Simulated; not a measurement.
# B₂H₂ (singlet): wave-function methods side by side at distance B1–B2 = 4.773 Å, cc-pVTZ, part 2 of 2

Gaussian basis; cc-pVTZ, core rule «outside noble gas», up to 2 orbitals frozen. The steps go on from the part before.

## (7) CCSDT(Q) on UHF

in.yaml

```yaml
crystal:
  periodic: [false, false, false]
  atoms:
    - {symbol: B, position_ang: [0.000000, 0.000000, 2.129797]}
    - {symbol: B, position_ang: [0.000000, 0.000000, -2.643203]}
    - {symbol: H, position_ang: [0.000000, 1.023985, 2.753353]}
    - {symbol: H, position_ang: [0.000000, -1.023985, 2.753353]}
basis:
  gaussian: {orbitals: cc-pVTZ}
magnetization: {spin_polarized: true, initial_magnetization: 0}
correlation: {method: ccsdt_q, electrons: outside_noble_gas}
```

Run with:

```console
$ dft run in.yaml --threads 2 --pin off --events-out ev --progress --plain --max-ram 16896MiB --backend cuda --devices 0, --max-vram 18GiB
```

Log, cut to the lines that bear on the results:

```text
Functional definition: HF
  name "HF"
  cite "Fock, Z. Phys. 61, 126 (1930) doi:10.1007/BF01340294"
  parent pbe
[...]
1011 factors; integrals over basis functions are off by at most 1.4e-7 eV
[...]
mean field -1368.48181849 eV, -50.2907792393 hartree, gradient 1.9e-6 eV, S^2 1.013697; 24 other end points of the search recorded, 0 dependent functions left out
determinant -1368.48181849 eV, -50.2907792393 hartree, with singles and doubles -1373.12256685 eV, -50.4613235957 hartree
determinant -1368.47926259 eV, -50.2906853118 hartree, with singles and doubles -1373.12020549 eV, -50.4612368174 hartree
determinant -1368.46524543 eV, -50.2901701904 hartree, with singles and doubles -1373.10923218 eV, -50.4608335558 hartree
determinant -1366.74304731 eV, -50.2268805769 hartree, with singles and doubles -1371.55903664 eV, -50.4038649203 hartree
[...]
determinant -1368.48181849 eV, -50.2907792393 hartree, with singles and doubles -1372.98801712 eV, -50.4563789843 hartree
determinant -1368.47926259 eV, -50.2906853118 hartree, with singles and doubles -1372.98578288 eV, -50.4562968776 hartree
determinant -1368.46524543 eV, -50.2901701904 hartree, with singles and doubles -1372.97553337 eV, -50.4559202151 hartree
determinant -1364.90921159 eV, -50.1594883572 hartree, with singles and doubles -1372.04434329 eV, -50.4216996109 hartree
2 core orbitals not correlated: weight in the atoms' cores, before any rotation towards them, 1.000 or more for the frozen orbitals, at most 0.000 for the correlated occupied ones
reference -1368.48181849 eV, -50.2907792393 hartree; 4, 4 occupied and 82, 82 virtual orbitals, 1011 factors
second order -3.44382157 eV of doubles, -0.00000000 eV of singles
cycle   1  -4.12119085 eV  change   -6.8e-1 eV  update   7.6e-2
[...]
cycle  58  -4.62038830 eV  change    9.2e-9 eV  update   7.1e-7
perturbative correction -0.00073634 eV, -0.0000270598 hartree
Total energy: -1373.10294313 eV, -50.4606024373 hartree
```

Wall time 18 s (1 × H100 (card shared with other runs) with 2 threads of AMD EPYC 7R13, shared host); peak host memory 0.89 GiB.

From the report: ⟨S²⟩ of the determinant 1.014 (pure singlet: 0.00); correlation -4.6211 eV; T1 0.012; largest double amplitude 0.12. The determinant of CCSDT(Q) (⟨S²⟩ 1.01) is far from a pure spin state, so its energy mixes those of several spin states; high orders of coupled cluster remove much of that, low ones don't.

## (8) CASSCF and NEVPT2, 2 electrons in 2 orbitals

Edit in.yaml of step 7 so:

```diff
@@ -9,3 +9,2 @@
   gaussian: {orbitals: cc-pVTZ}
-magnetization: {spin_polarized: true, initial_magnetization: 0}
-correlation: {method: ccsdt_q, electrons: outside_noble_gas}
+correlation: {method: sc_nevpt2, electrons: outside_noble_gas, active_space: {window: {electrons: 2, orbitals: 2}}}
```

The command is unchanged.

Log:

```text
Functional definition: HF
  name "HF"
  cite "Fock, Z. Phys. 61, 126 (1930) doi:10.1007/BF01340294"
  parent pbe
  exchange = exact_x
  correlation = 0
500 factors; integrals over basis functions are off by at most 7.1e-4 eV
mean field evaluation 1: about -1361.1556 eV, gradient 1.7e1 eV
mean field evaluation 2: about -1361.1554 eV, gradient 1.7e1 eV
mean field evaluation 4: about -1362.5330 eV, gradient 1.0e1 eV
mean field evaluation 8: about -1364.5491 eV, gradient 8.2e0 eV
mean field evaluation 16: about -1364.9093 eV, gradient 1.1e-6 eV
mean field evaluation 32: about -1363.7179 eV, gradient 5.5e0 eV
mean field evaluation 64: about -1364.9093 eV, gradient 1.0e-6 eV
mean field -1364.90926022 eV, -50.1594901445 hartree, gradient 1.0e-6 eV, S^2 0.000000; 7 other end points of the search recorded, 0 dependent functions left out; unrestricted orbitals would lower it
reference -1364.90926022 eV, -50.1594901445 hartree; 6, 6 occupied and 82, 82 virtual orbitals, 500 factors
state -1368.33996878 eV, -50.2855663584 hartree
state -1368.33996878 eV, -50.2855663584 hartree; corrected -1371.94462961 eV, -50.4180352007 hartree
Total energy: -1371.94462961 eV, -50.4180352007 hartree
```

Run time: 3.1 s. Hardware: 1 × H100 (card shared with other runs) with 2 threads of AMD EPYC 7R13, shared host; peak host memory 0.77 GiB.

From the report: 2 determinants; active occupations 1.00, 1.00.

## (9) CASSCF and MRCISD+Q, 8 electrons in 10 orbitals

Edit in.yaml of step 8 so:

```diff
@@ -9,2 +9,2 @@
   gaussian: {orbitals: cc-pVTZ}
-correlation: {method: sc_nevpt2, electrons: outside_noble_gas, active_space: {window: {electrons: 2, orbitals: 2}}}
+correlation: {method: fic_mrcisd_q, electrons: outside_noble_gas, active_space: {window: {electrons: 8, orbitals: 10}, shells: [{species: B, l: s, shell: 2}, {species: B, l: p, shell: 2}, {species: H, l: s, shell: 1}]}}
```

Launched as before.

Log, cut to the lines that bear on the results:

```text
Functional definition: HF
  name "HF"
  cite "Fock, Z. Phys. 61, 126 (1930) doi:10.1007/BF01340294"
  parent pbe
[...]
1011 factors; integrals over basis functions are off by at most 1.4e-7 eV
[...]
mean field -1364.90921159 eV, -50.1594883572 hartree, gradient 1.4e-6 eV, S^2 0.000000; 7 other end points of the search recorded, 0 dependent functions left out; unrestricted orbitals would lower it
reference -1364.90921159 eV, -50.1594883572 hartree; 6, 6 occupied and 82, 82 virtual orbitals, 1011 factors
state -1370.22813458 eV, -50.3549551719 hartree
contracted CI cycle   1: correlation 0.00000000 eV, 0.0000000000 hartree, residual 1.42e1 eV
contracted CI cycle   2: correlation -2.58902733 eV, -0.0951449993 hartree, residual 3.13e0 eV
contracted CI cycle   3: correlation -2.71347584 eV, -0.0997183977 hartree, residual 7.48e-1 eV
contracted CI cycle   4: correlation -2.72024479 eV, -0.0999671520 hartree, residual 1.80e-1 eV
contracted CI cycle   5: correlation -2.72065156 eV, -0.0999821007 hartree, residual 4.58e-2 eV
contracted CI cycle   6: correlation -2.72067559 eV, -0.0999829837 hartree, residual 1.15e-2 eV
contracted CI cycle   7: correlation -2.72067702 eV, -0.0999830363 hartree, residual 2.76e-3 eV
contracted CI cycle   8: correlation -2.72067710 eV, -0.0999830394 hartree, residual 6.89e-4 eV
state -1370.22813458 eV, -50.3549551719 hartree; corrected -1373.09980680 eV, -50.4604871793 hartree
Total energy: -1373.09980680 eV, -50.4604871793 hartree
Checks for a lower state left out: starts, orbital_swaps
```

Wall time 7.5 s (1 × H100 (card shared with other runs) with 2 threads of AMD EPYC 7R13, shared host); peak host memory 0.87 GiB.

From the report: 11,000 determinants; active occupations 1.98, 1.98, 1.89, 1.00, 1.00, 0.06, 0.05, 0.02, 0.02, 0.01.

## (10) CASSCF and NEVPT2, 8 electrons in 10 orbitals

in.yaml

```yaml
crystal:
  periodic: [false, false, false]
  atoms:
    - {symbol: B, position_ang: [0.000000, 0.000000, 2.129797]}
    - {symbol: B, position_ang: [0.000000, 0.000000, -2.643203]}
    - {symbol: H, position_ang: [0.000000, 1.023985, 2.753353]}
    - {symbol: H, position_ang: [0.000000, -1.023985, 2.753353]}
basis:
  gaussian: {orbitals: cc-pVTZ}
correlation: {method: sc_nevpt2, electrons: outside_noble_gas, active_space: {window: {electrons: 8, orbitals: 10}, shells: [{species: B, l: s, shell: 2}, {species: B, l: p, shell: 2}, {species: H, l: s, shell: 1}]}}
```

The command is unchanged.

Log, cut to the lines that bear on the results:

```text
Functional definition: HF
  name "HF"
  cite "Fock, Z. Phys. 61, 126 (1930) doi:10.1007/BF01340294"
  parent pbe
[...]
1011 factors; integrals over basis functions are off by at most 1.4e-7 eV
[...]
mean field -1364.90921159 eV, -50.1594883572 hartree, gradient 1.4e-6 eV, S^2 0.000000; 7 other end points of the search recorded, 0 dependent functions left out; unrestricted orbitals would lower it
reference -1364.90921159 eV, -50.1594883572 hartree; 6, 6 occupied and 82, 82 virtual orbitals, 1011 factors
state -1370.22813458 eV, -50.3549551719 hartree
state -1370.22813458 eV, -50.3549551719 hartree; corrected -1372.37471619 eV, -50.4338405910 hartree
Total energy: -1372.37471619 eV, -50.4338405910 hartree
Checks for a lower state left out: starts, orbital_swaps
```

Run time: 6 s. Hardware: 1 × H100 (card shared with other runs) with 2 threads of AMD EPYC 7R13, shared host; peak host memory 0.79 GiB.

From the report: 11,000 determinants; active occupations 1.98, 1.98, 1.89, 1.00, 1.00, 0.06, 0.05, 0.02, 0.02, 0.01.

## (11) Natural occupations

Natural occupations of the CASSCF valence state about the gap (report; correlated orbitals 1 to 10): 1.978, 1.977, 1.890, 1.001, 1.000, 0.055, 0.055, 0.018, 0.018, 0.009. The count of effectively unpaired electrons, Σ n²(2 − n)², is 2.07; a single determinant of this spin has 0.

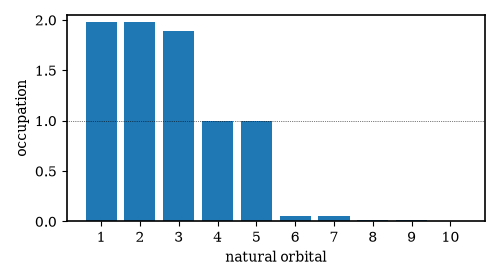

Natural occupations of the CASSCF valence state.

## (12) Misses and costs

The yardstick is UCCSDT(Q), where the cluster series has nearly closed. Rows without a time are mean-field rows or come out of runs for another level: lower rungs of the coupled-cluster runs, CASSCF and MRCISD of the multireference runs, or the Hartree-Fock search.

Differences are taken before rounding.

| method | energy from the lowest RHF (meV) | from UCCSDT(Q) (meV) | time |
| --- | --- | --- | --- |
| RHF | 0.0 | +8193.7 |  |
| UHF | -3572.6 | +4621.1 |  |
| RMP2 | -5751.8 | +2441.9 |  |
| UMP2 | -7016.4 | +1177.3 |  |
| RCCSD | -7475.3 | +718.4 |  |
| UCCSD | -8078.8 | +114.9 |  |
| RCCSD(T) | -8387.9 | -194.2 | 7.5 s |
| UCCSD(T) | -8169.0 | +24.7 | 9.5 s (GPU) |
| BCCD(T) | -8323.5 | -129.8 | 8.5 s |
| RCCSDT | -8163.6 | +30.1 |  |
| UCCSDT | -8192.9 | +0.7 |  |
| RCCSDT(Q) | -8208.1 | -14.4 | 7 s (GPU) |
| UCCSDT(Q) | -8193.7 | 0 | 18 s (GPU) |
| CASSCF pair | -3430.7 | +4763.0 |  |
| NEVPT2 pair | -7035.4 | +1158.3 | 3.1 s (GPU) |
| CASSCF valence | -5318.9 | +2874.8 |  |
| NEVPT2 valence | -7465.5 | +728.2 | 6 s (GPU) |
| MRCISD valence | -8039.6 | +154.1 |  |
| MRCISD+Q valence | -8190.5 | +3.1 | 7.5 s (GPU) |

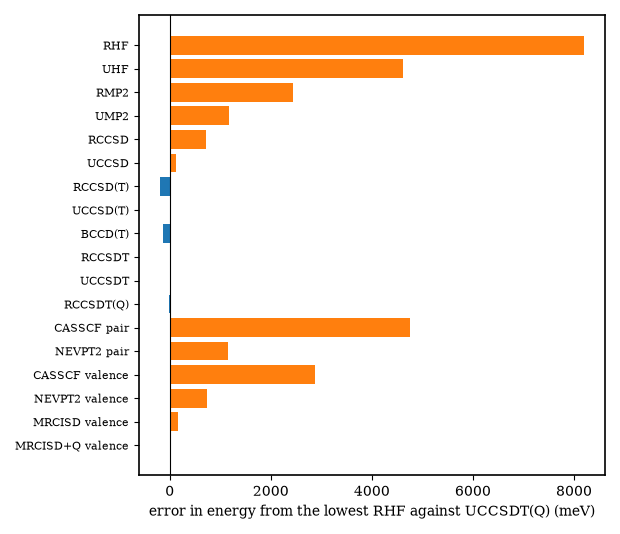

How far each level lands from UCCSDT(Q).

Some runs used a GPU and others CPU threads alone; cost is compared among the GPU runs only.

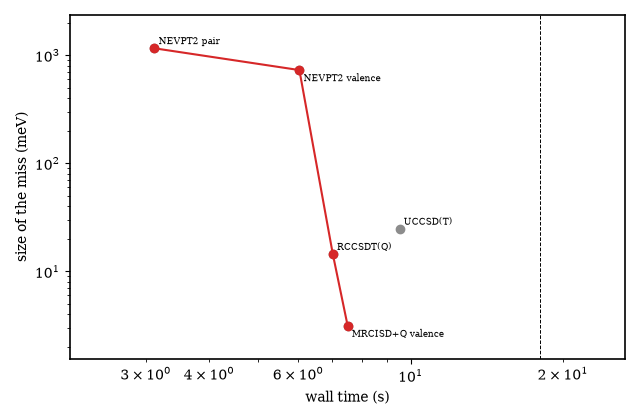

Accuracy for the time spent; red marks the levels that beat every quicker one drawn (of those quicker than the yardstick), and the dashed line is the time of UCCSDT(Q). Times are from a shared host.

The program flags RCCSD(T), BCCD(T), RCCSDT(Q) as in doubt (see the logs), so those rows may rest on another solution.

## (13) What came out

The summary covers parts 1 to 2.

| quantity | value |
| --- | --- |
| UCCSDT(Q) from the RHF energy | -8.1937 eV |
| RMP2 from UCCSDT(Q) | +2441.9 meV |
| UMP2 from UCCSDT(Q) | +1177.3 meV |
| RCCSD from UCCSDT(Q) | +718.4 meV |
| RCCSD(T) from UCCSDT(Q) | -194.2 meV |
| UCCSD(T) from UCCSDT(Q) | +24.7 meV |
| RCCSDT(Q) from UCCSDT(Q) | -14.4 meV |
| NEVPT2 pair from UCCSDT(Q) | +1158.3 meV |
| NEVPT2 valence from UCCSDT(Q) | +728.2 meV |
| MRCISD+Q valence from UCCSDT(Q) | +3.1 meV |
| levels within 1 kcal/mol (43 meV) | UCCSD(T), RCCSDT, UCCSDT, RCCSDT(Q), MRCISD+Q valence |
| T1 diagnostic | 0.072 |
| effectively unpaired electrons | 2.07 |

**Reading.** RCCSD(T) misses by -194.2 meV, 2.4 % of the correlation energy. CCSD(T) misses by -194.2 meV on the restricted determinant and by +24.7 meV on the unrestricted one; the two need not hold the same state or core. With 2.1 effectively unpaired electrons against 0 the state is strongly multireference. Of the multireference levels listed MRCISD+Q valence comes nearest in total energy (+3.1 meV), which doesn't show that its space is the better one. These misses are within one basis, not against nature.

For cost: MRCISD+Q valence gets within 3.1 meV in 7.5 s, where UCCSDT(Q) took 18 s; the quickest level in the cost chart, NEVPT2 pair, takes 3.1 s and misses by 1158.3 meV.
